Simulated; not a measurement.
**Run report: C2H7NOSi, molecular dynamics (part 1 of 3)**

- system: C2H7NOSi, SMILES NCC1O[SiH2]1
- method: UKS PBE-d3bjatm/def2-SVP

The geometry comes from this level: PBE0-D4/def2-TZVP. Figures and captions count atoms from 1; the log counts them from 0 in places.

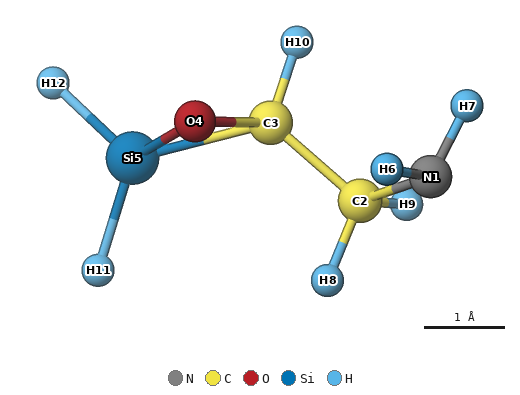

Fig. 1: The starting structure (ball-and-stick view, seen at a tilt; atoms are numbered from 1 in the order of the input).

The input
```yaml
crystal:
  periodic: [false, false, false]
  atoms:
    - {symbol: N, position_ang: [-1.362491, -0.745771, 1.380079]}
    - {symbol: C, position_ang: [-0.089339, -0.824654, 0.685455]}
    - {symbol: C, position_ang: [0.379118, 0.474069, 0.086390]}
    - {symbol: O, position_ang: [-0.509164, 0.967991, -0.990926]}
    - {symbol: Si, position_ang: [1.010434, 0.674788, -1.599584]}
    - {symbol: H, position_ang: [-2.059959, -0.362517, 0.751951]}
    - {symbol: H, position_ang: [-1.297147, -0.107436, 2.164578]}
    - {symbol: H, position_ang: [-0.179628, -1.580838, -0.100877]}
    - {symbol: H, position_ang: [0.674837, -1.186578, 1.380926]}
    - {symbol: H, position_ang: [0.566887, 1.259865, 0.821732]}
    - {symbol: H, position_ang: [1.148724, -0.477901, -2.516861]}
    - {symbol: H, position_ang: [1.794724, 1.853680, -2.028960]}
basis:
  gaussian: {orbitals: def2-SVP}
magnetization: {spin_polarized: true, initial_magnetization: 0}
hamiltonian: {xc: {name: PBE}, dispersion: d3bjatm}
md: {timestep: 1 fs, n_steps: 50, ensemble: nve, temperature: 300, initial_velocities: maxwell_boltzmann, seed: 340}
```

Launch command:
```bash
dft run in.yaml --threads 4 --pin off --events-out ev --progress --plain --max-ram 10444MiB
```

Output
```
Functional definition: PBE
  name "PBE"
  cite "Perdew, Burke & Ernzerhof, Phys. Rev. Lett. 77, 3865 (1996) doi:10.1103/PhysRevLett.77.3865"
  parent pbe
  parameter kappa = 0.804
  parameter beta = 0.06672455060314922
  exchange = pbe_x(kappa = kappa, mu = beta*pi^2/3)
  correlation = pbe_c(beta = beta)
1233 factors; their error is unknown
mean field evaluation 1: about -13571.9597 eV, gradient 5.1e1 eV
mean field evaluation 2: about -13452.8435 eV, gradient 1.4e2 eV
mean field evaluation 4: about -13583.6216 eV, gradient 1.1e1 eV
mean field evaluation 8: about -13584.0888 eV, gradient 1.3e-1 eV
mean field evaluation 16: about -13584.0067 eV, gradient 1.7e-3 eV
mean field -13584.00665157 eV, -499.2030368749 hartree, gradient 3.1e-5 eV, S^2 0.000000; 0 other end points of the search recorded, 0 dependent functions left out
the calculation of the forces begins
reference -13584.00668825 eV, -499.2030382229 hartree; 24, 24 occupied and 85, 85 virtual orbitals, 1233 factors
md step     0: t =     0.00 fs  T =   300.0 K  F+E_penalty+E_count = -13584.25050592 eV  E_kin = 0.387780 eV  conserved = -13583.86272593 eV  (33 SCF iters)
these checks for a lower state are left out or cut short: starts, cluster_reference, orbital_swaps, neighbouring_geometries, increment
1233 factors; their error is unknown
mean field -13583.99001975 eV, -499.2024256666 hartree, gradient 1.7e-5 eV, S^2 0.000000; 0 other end points of the search recorded, 0 dependent functions left out
the calculation of the forces begins
reference -13583.99005650 eV, -499.2024270172 hartree; 24, 24 occupied and 85, 85 virtual orbitals, 1233 factors
md step     1: t =     1.00 fs  T =   287.0 K  F+E_penalty+E_count = -13584.23352603 eV  E_kin = 0.371035 eV  conserved = -13583.86249134 eV  (33 SCF iters, 3 dispersion substeps)
[... from here on the SCF iterations and repeated set-up lines of each step are left out, up to the last step ...]
md step     2: t =     2.00 fs  T =   243.0 K  F+E_penalty+E_count = -13584.17473412 eV  E_kin = 0.314124 eV  conserved = -13583.86060988 eV  (33 SCF iters, 3 dispersion substeps)
md step     3: t =     3.00 fs  T =   188.1 K  F+E_penalty+E_count = -13584.10193728 eV  E_kin = 0.243184 eV  conserved = -13583.85875312 eV  (33 SCF iters, 3 dispersion substeps)
md step     4: t =     4.00 fs  T =   144.3 K  F+E_penalty+E_count = -13584.04421885 eV  E_kin = 0.186533 eV  conserved = -13583.85768552 eV  (33 SCF iters, 3 dispersion substeps)
md step     5: t =     5.00 fs  T =   123.5 K  F+E_penalty+E_count = -13584.01763897 eV  E_kin = 0.159660 eV  conserved = -13583.85797895 eV  (33 SCF iters, 3 dispersion substeps)
md step     6: t =     6.00 fs  T =   122.1 K  F+E_penalty+E_count = -13584.01715166 eV  E_kin = 0.157808 eV  conserved = -13583.85934378 eV  (33 SCF iters, 3 dispersion substeps)
md step     7: t =     7.00 fs  T =   126.5 K  F+E_penalty+E_count = -13584.02344751 eV  E_kin = 0.163567 eV  conserved = -13583.85988090 eV  (32 SCF iters, 3 dispersion substeps)
md step     8: t =     8.00 fs  T =   133.0 K  F+E_penalty+E_count = -13584.03055176 eV  E_kin = 0.171882 eV  conserved = -13583.85866938 eV  (33 SCF iters, 3 dispersion substeps)
md step     9: t =     9.00 fs  T =   152.7 K  F+E_penalty+E_count = -13584.05577909 eV  E_kin = 0.197412 eV  conserved = -13583.85836660 eV  (33 SCF iters, 3 dispersion substeps)
md step    10: t =    10.00 fs  T =   186.8 K  F+E_penalty+E_count = -13584.10214601 eV  E_kin = 0.241507 eV  conserved = -13583.86063904 eV  (33 SCF iters, 3 dispersion substeps)
md step    11: t =    11.00 fs  T =   213.3 K  F+E_penalty+E_count = -13584.13771807 eV  E_kin = 0.275652 eV  conserved = -13583.86206633 eV  (32 SCF iters, 3 dispersion substeps)
md step    12: t =    12.00 fs  T =   217.6 K  F+E_penalty+E_count = -13584.14177618 eV  E_kin = 0.281216 eV  conserved = -13583.86056035 eV  (34 SCF iters, 3 dispersion substeps)
md step    13: t =    13.00 fs  T =   212.7 K  F+E_penalty+E_count = -13584.13386409 eV  E_kin = 0.274901 eV  conserved = -13583.85896296 eV  (33 SCF iters, 3 dispersion substeps)
md step    14: t =    14.00 fs  T =   214.6 K  F+E_penalty+E_count = -13584.13675224 eV  E_kin = 0.277404 eV  conserved = -13583.85934777 eV  (34 SCF iters, 3 dispersion substeps)
md step    15: t =    15.00 fs  T =   220.6 K  F+E_penalty+E_count = -13584.14572286 eV  E_kin = 0.285149 eV  conserved = -13583.86057421 eV  (34 SCF iters, 3 dispersion substeps)
md step    16: t =    16.00 fs  T =   218.1 K  F+E_penalty+E_count = -13584.14277483 eV  E_kin = 0.281853 eV  conserved = -13583.86092200 eV  (34 SCF iters, 3 dispersion substeps)
md step    17: t =    17.00 fs  T =   202.9 K  F+E_penalty+E_count = -13584.12231737 eV  E_kin = 0.262239 eV  conserved = -13583.86007867 eV  (34 SCF iters, 3 dispersion substeps)
md step    18: t =    18.00 fs  T =   183.5 K  F+E_penalty+E_count = -13584.09642145 eV  E_kin = 0.237135 eV  conserved = -13583.85928667 eV  (34 SCF iters, 3 dispersion substeps)
md step    19: t =    19.00 fs  T =   169.1 K  F+E_penalty+E_count = -13584.07782046 eV  E_kin = 0.218632 eV  conserved = -13583.85918869 eV  (34 SCF iters, 3 dispersion substeps)
md step    20: t =    20.00 fs  T =   162.8 K  F+E_penalty+E_count = -13584.06981587 eV  E_kin = 0.210492 eV  conserved = -13583.85932352 eV  (34 SCF iters, 3 dispersion substeps)
md step    21: t =    21.00 fs  T =   162.9 K  F+E_penalty+E_count = -13584.07044101 eV  E_kin = 0.210600 eV  conserved = -13583.85984127 eV  (34 SCF iters, 3 dispersion substeps)
md step    22: t =    22.00 fs  T =   164.8 K  F+E_penalty+E_count = -13584.07293509 eV  E_kin = 0.212989 eV  conserved = -13583.85994605 eV  (34 SCF iters, 3 dispersion substeps)
md step    23: t =    23.00 fs  T =   167.9 K  F+E_penalty+E_count = -13584.07630290 eV  E_kin = 0.216970 eV  conserved = -13583.85933265 eV  (34 SCF iters, 3 dispersion substeps)
md step    24: t =    24.00 fs  T =   175.7 K  F+E_penalty+E_count = -13584.08703276 eV  E_kin = 0.227149 eV  conserved = -13583.85988385 eV  (34 SCF iters, 3 dispersion substeps)
md step    25: t =    25.00 fs  T =   181.6 K  F+E_penalty+E_count = -13584.09596335 eV  E_kin = 0.234690 eV  conserved = -13583.86127375 eV  (34 SCF iters, 3 dispersion substeps)
md step    26: t =    26.00 fs  T =   172.5 K  F+E_penalty+E_count = -13584.08398926 eV  E_kin = 0.223025 eV  conserved = -13583.86096437 eV  (33 SCF iters, 3 dispersion substeps)
md step    27: t =    27.00 fs  T =   152.6 K  F+E_penalty+E_count = -13584.05618981 eV  E_kin = 0.197237 eV  conserved = -13583.85895295 eV  (34 SCF iters, 3 dispersion substeps)
md step    28: t =    28.00 fs  T =   141.9 K  F+E_penalty+E_count = -13584.04143411 eV  E_kin = 0.183381 eV  conserved = -13583.85805355 eV  (34 SCF iters, 3 dispersion substeps)
md step    29: t =    29.00 fs  T =   149.8 K  F+E_penalty+E_count = -13584.05305192 eV  E_kin = 0.193598 eV  conserved = -13583.85945408 eV  (34 SCF iters, 3 dispersion substeps)
md step    30: t =    30.00 fs  T =   163.4 K  F+E_penalty+E_count = -13584.07206566 eV  E_kin = 0.211166 eV  conserved = -13583.86089996 eV  (34 SCF iters, 3 dispersion substeps)
md step    31: t =    31.00 fs  T =   168.1 K  F+E_penalty+E_count = -13584.07789168 eV  E_kin = 0.217257 eV  conserved = -13583.86063433 eV  (34 SCF iters, 3 dispersion substeps)
md step    32: t =    32.00 fs  T =   164.8 K  F+E_penalty+E_count = -13584.07297503 eV  E_kin = 0.212994 eV  conserved = -13583.85998070 eV  (34 SCF iters, 3 dispersion substeps)
md step    33: t =    33.00 fs  T =   160.8 K  F+E_penalty+E_count = -13584.06742972 eV  E_kin = 0.207843 eV  conserved = -13583.85958645 eV  (34 SCF iters, 3 dispersion substeps)
md step    34: t =    34.00 fs  T =   162.1 K  F+E_penalty+E_count = -13584.06864090 eV  E_kin = 0.209579 eV  conserved = -13583.85906170 eV  (34 SCF iters, 3 dispersion substeps)
md step    35: t =    35.00 fs  T =   172.8 K  F+E_penalty+E_count = -13584.08282553 eV  E_kin = 0.223311 eV  conserved = -13583.85951492 eV  (34 SCF iters, 3 dispersion substeps)
md step    36: t =    36.00 fs  T =   187.5 K  F+E_penalty+E_count = -13584.10274093 eV  E_kin = 0.242366 eV  conserved = -13583.86037517 eV  (33 SCF iters, 3 dispersion substeps)
md step    37: t =    37.00 fs  T =   198.4 K  F+E_penalty+E_count = -13584.11643919 eV  E_kin = 0.256437 eV  conserved = -13583.86000205 eV  (33 SCF iters, 3 dispersion substeps)
md step    38: t =    38.00 fs  T =   207.5 K  F+E_penalty+E_count = -13584.12777149 eV  E_kin = 0.268260 eV  conserved = -13583.85951175 eV  (33 SCF iters, 3 dispersion substeps)
md step    39: t =    39.00 fs  T =   217.9 K  F+E_penalty+E_count = -13584.14206998 eV  E_kin = 0.281694 eV  conserved = -13583.86037605 eV  (33 SCF iters, 3 dispersion substeps)
md step    40: t =    40.00 fs  T =   221.0 K  F+E_penalty+E_count = -13584.14703984 eV  E_kin = 0.285640 eV  conserved = -13583.86139967 eV  (34 SCF iters, 3 dispersion substeps)
md step    41: t =    41.00 fs  T =   207.8 K  F+E_penalty+E_count = -13584.12932779 eV  E_kin = 0.268557 eV  conserved = -13583.86077079 eV  (33 SCF iters, 3 dispersion substeps)
md step    42: t =    42.00 fs  T =   185.6 K  F+E_penalty+E_count = -13584.09915057 eV  E_kin = 0.239924 eV  conserved = -13583.85922608 eV  (33 SCF iters, 3 dispersion substeps)
md step    43: t =    43.00 fs  T =   170.1 K  F+E_penalty+E_count = -13584.07903745 eV  E_kin = 0.219912 eV  conserved = -13583.85912541 eV  (33 SCF iters, 3 dispersion substeps)
md step    44: t =    44.00 fs  T =   163.9 K  F+E_penalty+E_count = -13584.07188792 eV  E_kin = 0.211825 eV  conserved = -13583.86006263 eV  (33 SCF iters, 3 dispersion substeps)
md step    45: t =    45.00 fs  T =   159.2 K  F+E_penalty+E_count = -13584.06576031 eV  E_kin = 0.205787 eV  conserved = -13583.85997320 eV  (33 SCF iters, 3 dispersion substeps)
md step    46: t =    46.00 fs  T =   155.6 K  F+E_penalty+E_count = -13584.06056430 eV  E_kin = 0.201076 eV  conserved = -13583.85948845 eV  (33 SCF iters, 3 dispersion substeps)
md step    47: t =    47.00 fs  T =   156.8 K  F+E_penalty+E_count = -13584.06227459 eV  E_kin = 0.202730 eV  conserved = -13583.85954465 eV  (33 SCF iters, 3 dispersion substeps)
md step    48: t =    48.00 fs  T =   162.5 K  F+E_penalty+E_count = -13584.06987149 eV  E_kin = 0.210052 eV  conserved = -13583.85981971 eV  (32 SCF iters, 3 dispersion substeps)
md step    49: t =    49.00 fs  T =   168.6 K  F+E_penalty+E_count = -13584.07803592 eV  E_kin = 0.217929 eV  conserved = -13583.86010723 eV  (33 SCF iters, 3 dispersion substeps)
these checks for a lower state are left out or cut short: starts, cluster_reference, orbital_swaps, neighbouring_geometries, increment
1233 factors; their error is unknown
mean field -13583.84406433 eV, -499.1970619040 hartree, gradient 1.5e-5 eV, S^2 0.000000; 0 other end points of the search recorded, 0 dependent functions left out
the calculation of the forces begins
reference -13583.84410109 eV, -499.1970632550 hartree; 24, 24 occupied and 85, 85 virtual orbitals, 1233 factors
1233 factors; their error is unknown
mean field evaluation 416: about -13583.8441 eV, gradient 1.9e-5 eV
mean field -13583.84406433 eV, -499.1970619040 hartree, gradient 1.9e-5 eV, S^2 0.000000; 1 other end points of the search recorded, 0 dependent functions left out
the calculation of the forces begins
reference -13583.84410109 eV, -499.1970632550 hartree; 24, 24 occupied and 85, 85 virtual orbitals, 1233 factors
md step    50: t =    50.00 fs  T =   171.7 K  F+E_penalty+E_count = -13584.08186576 eV  E_kin = 0.221934 eV  conserved = -13583.85993148 eV  (34 SCF iters, 3 dispersion substeps)
```

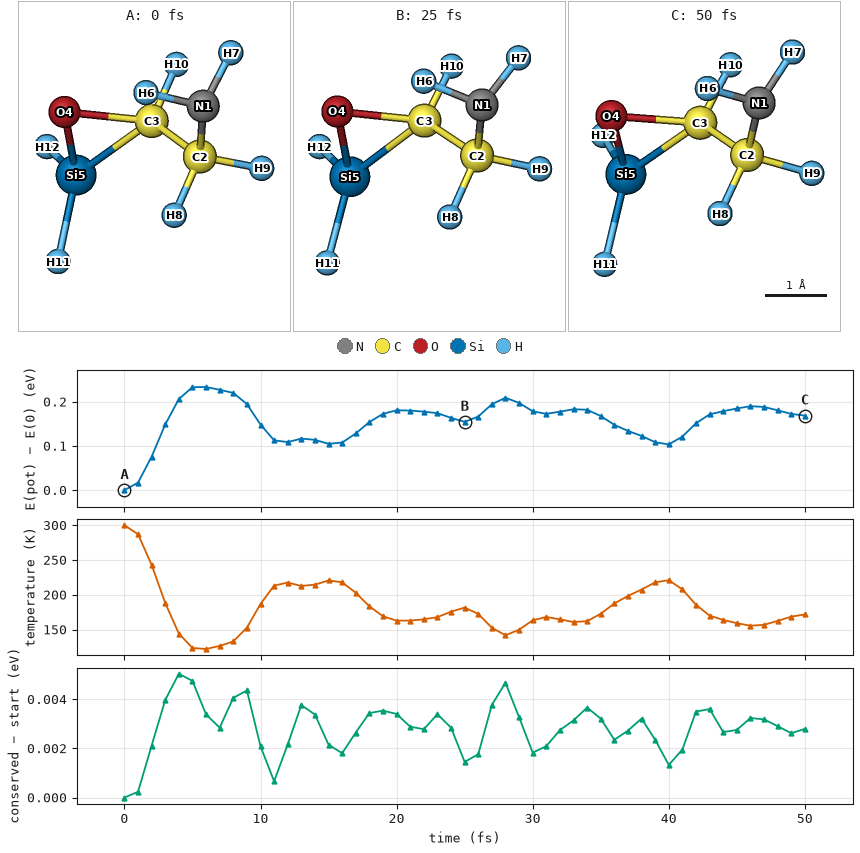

Fig. 2: Frames of the molecular dynamics (ball-and-stick, seen at a tilt) above the curves, on which the letters mark them. The trajectory kept here has 51 frames over 50 fs. The temperature starts at 300 K, ranges from 122 to 300 K and averages 174 K over the second half. The potential energy ends 0.169 eV above its first value. The conserved quantity stays within 0.005 eV. After an unweighted best fit of the last frame on the first, the root-mean-square displacement is 0.13 Å, and H6 has moved furthest (0.23 Å).

```
Total energy: -13584.08190252 eV, -499.2058022963 hartree
Atom 0 at    -1.342538    -0.740510     1.485836 Å, force    -0.224319    -0.000410     0.816940 eV/Å
Atom 1 at    -0.167767    -0.820318     0.665653 Å, force     0.573439    -2.344354     0.391378 eV/Å
Atom 2 at     0.346940     0.436567     0.060053 Å, force     0.140522     0.873364     0.470530 eV/Å
Atom 3 at    -0.512089     0.934589    -1.061883 Å, force    -0.762081     0.400128     0.721035 eV/Å
Atom 4 at     1.055375     0.712798    -1.609414 Å, force     1.001222    -0.424735    -0.740204 eV/Å
Atom 5 at    -2.189630    -0.470736     0.986567 Å, force    -0.050568     0.393248    -0.085792 eV/Å
Atom 6 at    -1.183180    -0.154503     2.323992 Å, force    -0.326027    -0.055457    -0.438098 eV/Å
Atom 7 at    -0.371653    -1.612844    -0.121941 Å, force     0.242021     0.576120     0.262347 eV/Å
Atom 8 at     0.619305    -1.310467     1.348444 Å, force    -0.308253     0.626162    -0.828346 eV/Å
Atom 9 at     0.562031     1.197255     0.886854 Å, force    -0.261112    -0.220403    -0.849335 eV/Å
Atom 10 at     1.204077    -0.450403    -2.610507 Å, force     0.109872     0.637979     0.390924 eV/Å
Atom 11 at     1.842461     1.993183    -1.860594 Å, force    -0.134715    -0.461643    -0.111380 eV/Å
Dipole moment:     0.262101     0.093321     0.022742 e Å
```

Trajectory as extended XYZ (Å, eV, eV/Å), 38 of the 51 frames kept, from step=0 to step=50
```
12
Properties=species:S:1:pos:R:3:forces:R:3 step=0 time_fs=0.0 energy=-13584.25051 temperature=300.0
N    -1.3625   -0.7458    1.3801    0.1555  -0.6865   0.0389
C    -0.0893   -0.8247    0.6855   -0.3080   0.2190   0.1548
C     0.3791    0.4741    0.0864   -0.1089  -0.2148   0.0947
O    -0.5092    0.9680   -0.9909   -1.3405   0.2901   0.3226
Si    1.0104    0.6748   -1.5996    1.1986  -0.1399  -0.7985
H    -2.0600   -0.3625    0.7520   -0.4179   0.2817  -0.3885
H    -1.2971   -0.1074    2.1646    0.0178   0.4268   0.4672
H    -0.1796   -1.5808   -0.1009    0.0057  -0.3993  -0.4099
H     0.6748   -1.1866    1.3809    0.4218  -0.2060   0.3360
H     0.5669    1.2599    0.8217    0.1597   0.4331   0.4518
H     1.1487   -0.4779   -2.5169    0.0373  -0.2641  -0.1858
H     1.7947    1.8537   -2.0290    0.1788   0.2598  -0.0832
12
Properties=species:S:1:pos:R:3:forces:R:3 step=1 time_fs=1.0 energy=-13584.23353 temperature=287.0
N    -1.3654   -0.7421    1.3846    0.3824  -0.5537   0.1970
C    -0.0917   -0.8237    0.6841   -0.4498  -0.2810  -0.4001
C     0.3782    0.4697    0.0817   -0.2298  -0.2778  -0.0106
O    -0.5068    0.9673   -0.9901   -1.4445   0.3041   0.1720
Si    1.0119    0.6766   -1.5988    1.3170  -0.2785  -1.1309
H    -2.0641   -0.3769    0.7424   -0.3384   0.3473  -0.1245
H    -1.2966   -0.1274    2.2042   -0.0951   0.1361  -0.1345
H    -0.1619   -1.6132   -0.1100   -0.0576   0.2396   0.1572
H     0.6879   -1.1714    1.3580    0.5154  -0.3068   0.6153
H     0.5523    1.2629    0.8010    0.2562   0.5544   0.7083
H     1.1409   -0.4972   -2.5216    0.0436   0.0316   0.0008
H     1.7920    1.8712   -2.0274    0.1007   0.0848  -0.0498
```

Timing: the run behind this (12 atoms in its input) took 35 s on 4 threads of AMD EPYC 9R45. The host was shared with other jobs. The program was a development build.
